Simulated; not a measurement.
# Run report: C$_{3}$H$_{8}$O$_{2}$, molecular dynamics (part 1 of 2)

C$_{3}$H$_{8}$O$_{2}$, SMILES COCCO, computed with RKS PBE-d4/6-31G*.

The geometry comes from this level: PBE0-D4/def2-TZVP.

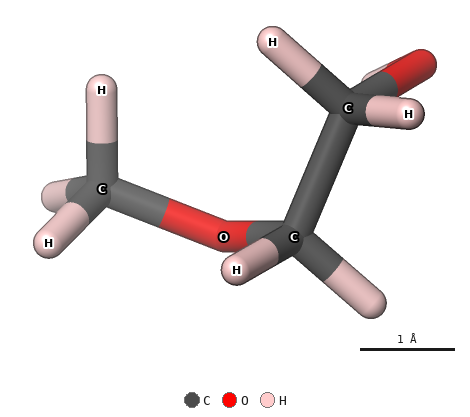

Fig. 1: The input geometry (stick view, seen at a tilt).

The input:
```yaml
crystal:
  periodic: [false, false, false]
  atoms:
    - {symbol: C, position_ang: [-0.895058, 1.285424, 0.741869]}
    - {symbol: O, position_ang: [0.044288, 1.090727, -0.284345]}
    - {symbol: C, position_ang: [-0.071431, -0.157674, -0.934746]}
    - {symbol: C, position_ang: [0.583447, -1.261921, -0.133023]}
    - {symbol: O, position_ang: [1.929871, -0.958527, 0.136865]}
    - {symbol: H, position_ang: [-0.737621, 2.289044, 1.137218]}
    - {symbol: H, position_ang: [-1.920774, 1.211844, 0.356743]}
    - {symbol: H, position_ang: [-0.779696, 0.565249, 1.561212]}
    - {symbol: H, position_ang: [0.448417, -0.045530, -1.889605]}
    - {symbol: H, position_ang: [-1.125897, -0.396226, -1.135142]}
    - {symbol: H, position_ang: [0.026911, -1.442597, 0.798629]}
    - {symbol: H, position_ang: [0.561610, -2.191370, -0.708612]}
    - {symbol: H, position_ang: [1.956435, -0.023240, 0.367640]}
basis:
  gaussian: {orbitals: "6-31G*"}
hamiltonian: {xc: {name: PBE}, dispersion: d4}
md: {timestep: 1 fs, n_steps: 30, ensemble: nve, temperature: 1500, initial_velocities: maxwell_boltzmann, seed: 89}
```

Launched with:
```bash
dft run in.yaml --threads 4 --pin off --events-out ev --progress --plain --max-ram 10444MiB
```

Output:
```
Functional definition: PBE
  name "PBE"
  cite "Perdew, Burke & Ernzerhof, Phys. Rev. Lett. 77, 3865 (1996) doi:10.1103/PhysRevLett.77.3865"
  parent pbe
  parameter kappa = 0.804
  parameter beta = 0.06672455060314922
  exchange = pbe_x(kappa = kappa, mu = beta*pi^2/3)
  correlation = pbe_c(beta = beta)
1131 factors; their error is unknown
mean field evaluation 1: about -7317.3114 eV, gradient 6.3e1 eV
mean field evaluation 2: about -7306.2285 eV, gradient 9.7e1 eV
mean field evaluation 4: about -7325.7346 eV, gradient 5.4e0 eV
mean field evaluation 8: about -7325.7155 eV, gradient 3.3e-1 eV
mean field evaluation 16: about -7325.7157 eV, gradient 4.1e-5 eV
mean field -7325.71570834 eV, -269.2150867330 hartree, gradient 4.1e-5 eV, S^2 0.000000; 0 other end points of the search recorded, 0 dependent functions left out
the calculation of the forces begins
reference -7325.71572965 eV, -269.2150875163 hartree; 21, 21 occupied and 70, 70 virtual orbitals, 1131 factors
md step     0: t =     0.00 fs  T =  1500.0 K  F+E_penalty+E_count = -7325.92596455 eV  E_kin = 2.132790 eV  conserved = -7323.79317457 eV  (27 SCF iters)
these checks for a lower state are left out or cut short: starts, cluster_reference, orbital_swaps, neighbouring_geometries, increment
1131 factors; their error is unknown
mean field -7325.38494560 eV, -269.2029314265 hartree, gradient 2.1e-5 eV, S^2 0.000000; 0 other end points of the search recorded, 0 dependent functions left out
the calculation of the forces begins
reference -7325.38496713 eV, -269.2029322178 hartree; 21, 21 occupied and 70, 70 virtual orbitals, 1131 factors
md step     1: t =     1.00 fs  T =  1287.2 K  F+E_penalty+E_count = -7325.59428233 eV  E_kin = 1.830182 eV  conserved = -7323.76410025 eV  (28 SCF iters, 5 dispersion substeps)
[... from here on the SCF iterations and repeated set-up lines of each step are left out, up to the last step ...]
md step     2: t =     2.00 fs  T =  1003.6 K  F+E_penalty+E_count = -7325.16135556 eV  E_kin = 1.426976 eV  conserved = -7323.73437945 eV  (29 SCF iters, 5 dispersion substeps)
md step     3: t =     3.00 fs  T =   871.1 K  F+E_penalty+E_count = -7325.00400022 eV  E_kin = 1.238583 eV  conserved = -7323.76541742 eV  (29 SCF iters, 5 dispersion substeps)
md step     4: t =     4.00 fs  T =   697.6 K  F+E_penalty+E_count = -7324.74826396 eV  E_kin = 0.991879 eV  conserved = -7323.75638451 eV  (30 SCF iters, 5 dispersion substeps)
md step     5: t =     5.00 fs  T =   487.9 K  F+E_penalty+E_count = -7324.43464736 eV  E_kin = 0.693693 eV  conserved = -7323.74095452 eV  (31 SCF iters, 5 dispersion substeps)
md step     6: t =     6.00 fs  T =   378.2 K  F+E_penalty+E_count = -7324.27368768 eV  E_kin = 0.537690 eV  conserved = -7323.73599797 eV  (32 SCF iters, 5 dispersion substeps)
md step     7: t =     7.00 fs  T =   426.7 K  F+E_penalty+E_count = -7324.34591541 eV  E_kin = 0.606675 eV  conserved = -7323.73924087 eV  (31 SCF iters, 5 dispersion substeps)
md step     8: t =     8.00 fs  T =   606.9 K  F+E_penalty+E_count = -7324.60928681 eV  E_kin = 0.862903 eV  conserved = -7323.74638389 eV  (30 SCF iters, 5 dispersion substeps)
md step     9: t =     9.00 fs  T =   843.2 K  F+E_penalty+E_count = -7324.95705425 eV  E_kin = 1.198968 eV  conserved = -7323.75808612 eV  (30 SCF iters, 5 dispersion substeps)
md step    10: t =    10.00 fs  T =  1012.7 K  F+E_penalty+E_count = -7325.21352013 eV  E_kin = 1.439946 eV  conserved = -7323.77357375 eV  (30 SCF iters, 5 dispersion substeps)
md step    11: t =    11.00 fs  T =  1035.9 K  F+E_penalty+E_count = -7325.22670573 eV  E_kin = 1.472835 eV  conserved = -7323.75387105 eV  (29 SCF iters, 5 dispersion substeps)
md step    12: t =    12.00 fs  T =  1064.2 K  F+E_penalty+E_count = -7325.27174406 eV  E_kin = 1.513096 eV  conserved = -7323.75864759 eV  (30 SCF iters, 5 dispersion substeps)
md step    13: t =    13.00 fs  T =  1057.9 K  F+E_penalty+E_count = -7325.28377516 eV  E_kin = 1.504257 eV  conserved = -7323.77951856 eV  (30 SCF iters, 5 dispersion substeps)
md step    14: t =    14.00 fs  T =   845.7 K  F+E_penalty+E_count = -7324.96054590 eV  E_kin = 1.202477 eV  conserved = -7323.75806916 eV  (31 SCF iters, 5 dispersion substeps)
md step    15: t =    15.00 fs  T =   561.3 K  F+E_penalty+E_count = -7324.53917907 eV  E_kin = 0.798144 eV  conserved = -7323.74103531 eV  (31 SCF iters, 5 dispersion substeps)
md step    16: t =    16.00 fs  T =   382.7 K  F+E_penalty+E_count = -7324.27852754 eV  E_kin = 0.544201 eV  conserved = -7323.73432650 eV  (31 SCF iters, 5 dispersion substeps)
md step    17: t =    17.00 fs  T =   387.5 K  F+E_penalty+E_count = -7324.28683265 eV  E_kin = 0.550998 eV  conserved = -7323.73583470 eV  (49 SCF iters, 5 dispersion substeps)
md step    18: t =    18.00 fs  T =   553.9 K  F+E_penalty+E_count = -7324.53559961 eV  E_kin = 0.787499 eV  conserved = -7323.74810106 eV  (31 SCF iters, 5 dispersion substeps)
md step    19: t =    19.00 fs  T =   748.7 K  F+E_penalty+E_count = -7324.83404491 eV  E_kin = 1.064479 eV  conserved = -7323.76956631 eV  (32 SCF iters, 5 dispersion substeps)
md step    20: t =    20.00 fs  T =   797.8 K  F+E_penalty+E_count = -7324.90245373 eV  E_kin = 1.134402 eV  conserved = -7323.76805162 eV  (32 SCF iters, 5 dispersion substeps)
md step    21: t =    21.00 fs  T =   805.2 K  F+E_penalty+E_count = -7324.86818374 eV  E_kin = 1.144831 eV  conserved = -7323.72335267 eV  (29 SCF iters, 5 dispersion substeps)
md step    22: t =    22.00 fs  T =  1046.4 K  F+E_penalty+E_count = -7325.25560461 eV  E_kin = 1.487772 eV  conserved = -7323.76783299 eV  (31 SCF iters, 5 dispersion substeps)
md step    23: t =    23.00 fs  T =  1229.5 K  F+E_penalty+E_count = -7325.53898160 eV  E_kin = 1.748161 eV  conserved = -7323.79082059 eV  (30 SCF iters, 5 dispersion substeps)
md step    24: t =    24.00 fs  T =  1091.6 K  F+E_penalty+E_count = -7325.31726408 eV  E_kin = 1.552036 eV  conserved = -7323.76522769 eV  (30 SCF iters, 5 dispersion substeps)
md step    25: t =    25.00 fs  T =   808.9 K  F+E_penalty+E_count = -7324.89583869 eV  E_kin = 1.150108 eV  conserved = -7323.74573077 eV  (29 SCF iters, 5 dispersion substeps)
md step    26: t =    26.00 fs  T =   586.3 K  F+E_penalty+E_count = -7324.57232708 eV  E_kin = 0.833690 eV  conserved = -7323.73863706 eV  (30 SCF iters, 5 dispersion substeps)
md step    27: t =    27.00 fs  T =   510.2 K  F+E_penalty+E_count = -7324.46413806 eV  E_kin = 0.725383 eV  conserved = -7323.73875463 eV  (30 SCF iters, 5 dispersion substeps)
md step    28: t =    28.00 fs  T =   568.7 K  F+E_penalty+E_count = -7324.55948103 eV  E_kin = 0.808662 eV  conserved = -7323.75081876 eV  (29 SCF iters, 5 dispersion substeps)
md step    29: t =    29.00 fs  T =   635.0 K  F+E_penalty+E_count = -7324.67372408 eV  E_kin = 0.902892 eV  conserved = -7323.77083168 eV  (29 SCF iters, 5 dispersion substeps)
these checks for a lower state are left out or cut short: starts, cluster_reference, orbital_swaps, neighbouring_geometries, increment
1131 factors; their error is unknown
mean field -7324.39320137 eV, -269.1664854985 hartree, gradient 2.0e-5 eV, S^2 0.000000; 0 other end points of the search recorded, 0 dependent functions left out
the calculation of the forces begins
reference -7324.39322434 eV, -269.1664863425 hartree; 21, 21 occupied and 70, 70 virtual orbitals, 1131 factors
1131 factors; their error is unknown
mean field evaluation 256: about -7315.6521 eV, gradient 6.5e1 eV
mean field -7324.39320137 eV, -269.1664854985 hartree, gradient 2.6e-5 eV, S^2 0.000000; 1 other end points of the search recorded, 0 dependent functions left out
the calculation of the forces begins
reference -7324.39322434 eV, -269.1664863425 hartree; 21, 21 occupied and 70, 70 virtual orbitals, 1131 factors
md step    30: t =    30.00 fs  T =   596.0 K  F+E_penalty+E_count = -7324.59659634 eV  E_kin = 0.847407 eV  conserved = -7323.74918916 eV  (30 SCF iters, 5 dispersion substeps)
```

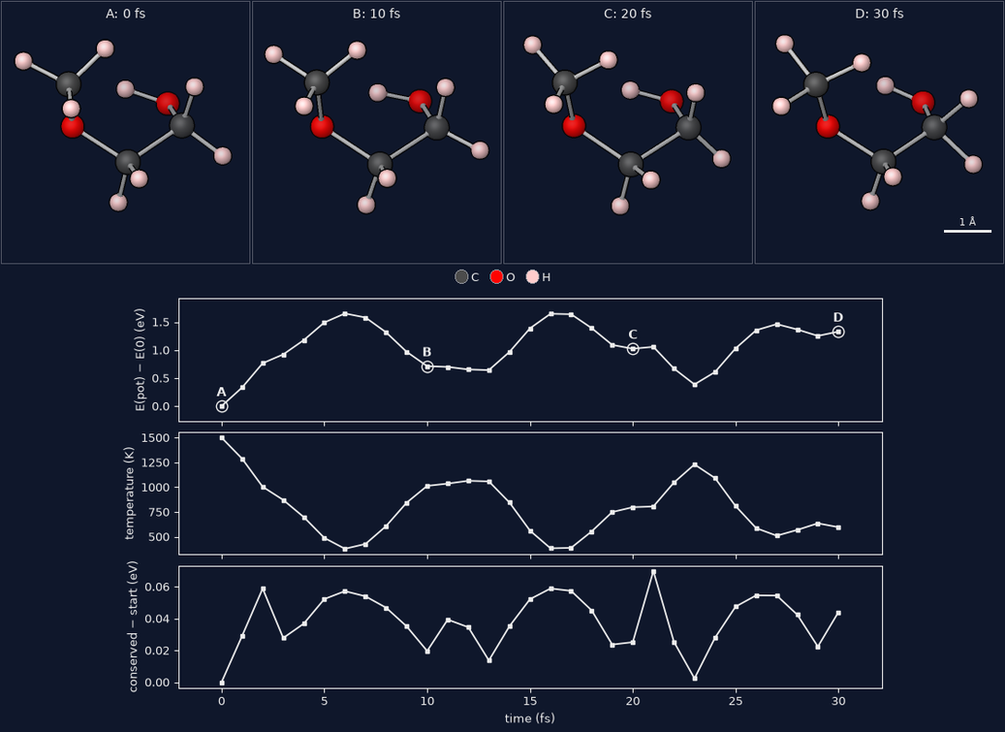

Fig. 2: Frames of the molecular dynamics (ball-and-stick, seen at a tilt) above the curves, on which the letters mark them. The trajectory kept here has 31 frames over 30 fs. The temperature starts at 1500 K, ranges from 378 to 1500 K and averages 707 K over the second half. The potential energy ends 1.329 eV above its first value. The conserved quantity stays within 0.07 eV. After an unweighted best fit of the last frame on the first, the root-mean-square displacement is 0.34 Å, and H7 has moved furthest (0.80 Å).

```
Total energy: -7324.59661931 eV, -269.1739609697 hartree
Atom 0 at    -0.939519     1.400343     0.732425 Å, force     1.435384     0.746388     1.294050 eV/Å
Atom 1 at    -0.025369     1.044754    -0.275129 Å, force     1.410199     1.539961     0.014417 eV/Å
Atom 2 at    -0.096902    -0.215758    -0.909255 Å, force    -2.791009     1.156146     1.016354 eV/Å
Atom 3 at     0.659202    -1.244536    -0.171514 Å, force    -0.735793    -4.404376    -0.652010 eV/Å
Atom 4 at     1.980024    -0.975214     0.154340 Å, force     0.224630    -5.208835    -1.965766 eV/Å
Atom 5 at    -0.437793     2.146344     1.478329 Å, force    -0.078265    -1.282296    -0.838533 eV/Å
Atom 6 at    -1.667123     2.109750     0.297781 Å, force    -1.090163    -0.929334     0.089768 eV/Å
Atom 7 at    -1.172259     0.473074     1.328327 Å, force    -0.950259     0.848345    -0.328441 eV/Å
Atom 8 at     0.371997    -0.027469    -1.853106 Å, force     0.375608    -0.021279    -1.130127 eV/Å
Atom 9 at    -1.232829    -0.426760    -1.057211 Å, force     1.519145    -0.498300    -0.052976 eV/Å
Atom 10 at     0.165515    -1.910922     0.585530 Å, force    -0.433746     1.500340     0.992348 eV/Å
Atom 11 at     0.593622    -2.152067    -0.879064 Å, force     0.943397     0.923708    -0.257985 eV/Å
Atom 12 at     2.048433    -0.134612     0.431274 Å, force     0.170872     5.629531     1.818900 eV/Å
Dipole moment:    -0.356317     0.099462     0.086034 e Å
```

Trajectory as extended XYZ (Å, eV, eV/Å), 16 of the 31 frames kept, from step=0 to step=30:
```
13
Properties=species:S:1:pos:R:3:forces:R:3 step=0 time_fs=0.0 energy=-7325.92597 temperature=1500.0
C    -0.8951    1.2854    0.7419   -0.0859  -0.0558   0.0987
O     0.0443    1.0907   -0.2843    0.5615   0.5521  -0.1837
C    -0.0714   -0.1577   -0.9347   -0.1576  -0.1948  -0.0694
C     0.5834   -1.2619   -0.1330    0.0328   0.0471   0.0376
O     1.9299   -0.9585    0.1369    0.6418  -0.7957  -0.1639
H    -0.7376    2.2890    1.1372    0.0683   0.3564   0.1299
H    -1.9208    1.2118    0.3567   -0.4021  -0.0284  -0.1020
H    -0.7797    0.5652    1.5612   -0.0141  -0.2439   0.3356
H     0.4484   -0.0455   -1.8896    0.1853   0.0515  -0.3201
H    -1.1259   -0.3962   -1.1351   -0.3995  -0.0880  -0.1221
H     0.0269   -1.4426    0.7986   -0.2969  -0.0923   0.3362
H     0.5616   -2.1914   -0.7086   -0.0042  -0.3426  -0.1723
H     1.9564   -0.0232    0.3676   -0.1293   0.8346   0.1955
13
Properties=species:S:1:pos:R:3:forces:R:3 step=2 time_fs=2.0 energy=-7325.16136 temperature=1003.6
C    -0.9061    1.2917    0.7589   -0.9244  -0.2933  -1.9005
O     0.0388    1.0956   -0.2868    0.6578   0.5244   0.0773
C    -0.0825   -0.1680   -0.9446    1.9952   0.8137  -0.3095
C     0.6152   -1.2660   -0.1540   -2.2570  -2.0923   1.5005
O     1.9377   -0.9572    0.1495    0.6387  -6.1335  -1.7498
H    -0.7577    2.2683    1.1363    0.6537   1.4889   0.6917
H    -1.9564    1.3846    0.2908    0.7805  -0.9043   0.8694
H    -0.7243    0.5713    1.5516   -0.7141  -0.5160   0.4730
H     0.4517   -0.0061   -1.9333   -0.4418  -0.2939   0.7129
H    -1.1131   -0.3196   -1.1092   -1.7883  -0.8404  -0.4754
H     0.0485   -1.5466    0.8342    0.3126   1.0640  -0.8380
H     0.4234   -2.2920   -0.6134    1.0888   0.9563  -0.4229
H     1.9059   -0.0935    0.3359   -0.0017   6.2264   1.3711
13
Properties=species:S:1:pos:R:3:forces:R:3 step=4 time_fs=4.0 energy=-7324.74826 temperature=697.6
C    -0.9198    1.2973    0.7702   -0.5634   0.9530  -1.9256
O     0.0348    1.1016   -0.2891    0.6622   0.3570   0.3189
C    -0.0879   -0.1759   -0.9555    0.9897   1.0254  -0.2958
C     0.6399   -1.2764   -0.1704   -3.6294  -2.9515   2.0460
O     1.9469   -0.9677    0.1585    0.5546   1.2235  -0.4621
H    -0.7542    2.2983    1.1596    0.7294   0.4388   0.4242
H    -1.9644    1.5232    0.2567    1.1090  -1.5907   1.2791
H    -0.6958    0.5593    1.5586   -1.2050  -0.1714   0.0677
H     0.4394    0.0226   -1.9519   -0.5655  -0.4762   0.9008
H    -1.1609   -0.2735   -1.1002   -0.5104  -0.9771  -0.3415
H     0.0804   -1.6113    0.8404    0.2604   1.6963  -0.9315
H     0.3261   -2.3580   -0.5352    1.8697   1.6154  -0.8651
H     1.8567    0.0277    0.3468    0.2986  -1.1425  -0.2149
```

The run behind this (13 atoms in its input) took 11 s of wall time on 4 threads of AMD EPYC 9R45. The host was shared, and the program was a development build.
